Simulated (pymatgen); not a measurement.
# Diffraction lines of PrRh₂Si₂

PrRh₂Si₂ (space group I4/mmm, No. 139); a = 4.106 Å and c = 10.182 Å (computed by DFT). This is a computed pattern, not a measured one: kinematic neutron intensities for neutrons of 1.622 Å from 0° to 90°, with B factors of 0.8 to 1.4 Å², nuclear scattering alone. Lines under 1 % of the strongest are left out.

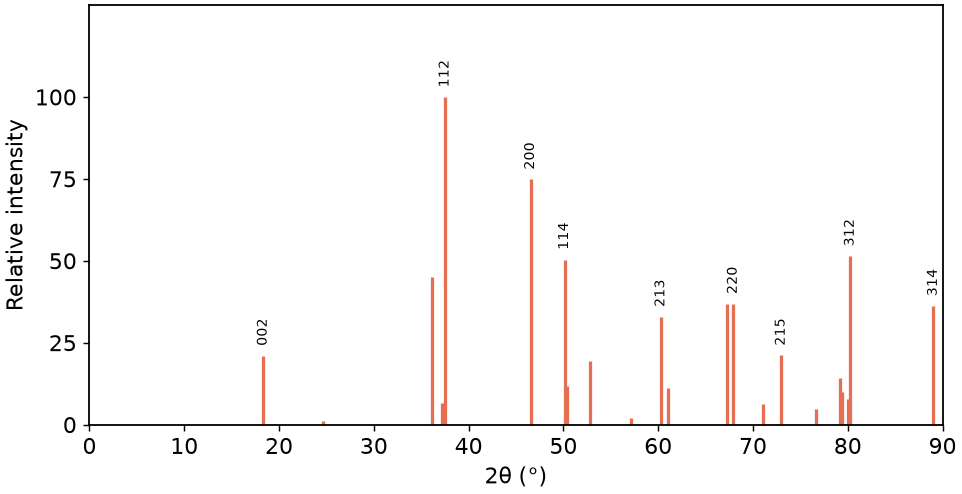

The strongest line is (112) at 2θ = 37.51°, which by Bragg's law belongs to a spacing of 2.522 Å. The next strongest, (200) at 46.53°, reaches 75 % of it. The first line, (002) at 18.33°, comes from the widest-spaced planes that reflect noticeably, 5.091 Å apart. No line with an odd h + k + l appears, since the cell is body-centred.

The nine strongest lines:

| 2θ (°) | d (Å) | hkl | planes | relative intensity |
| --- | --- | --- | --- | --- |
| 36.12 | 2.616 | 103 | 8 | 45 |
| 37.51 | 2.522 | 112 | 8 | 100 |
| 46.53 | 2.053 | 200 | 4 | 75 |
| 50.13 | 1.914 | 114 | 8 | 50 |
| 60.28 | 1.615 | 213 | 16 | 33 |
| 67.22 | 1.465 | 116 | 8 | 37 |
| 67.92 | 1.452 | 220 | 4 | 37 |
| 80.26 | 1.258 | 312 | 16 | 51 |
| 89.03 | 1.157 | 314 | 16 | 36 |

Measured cost: 1.4 s on 1 thread of Intel Xeon 6975P-C (Granite Rapids), shared host (pymatgen, neutron powder pattern, PrSi2Rh2).
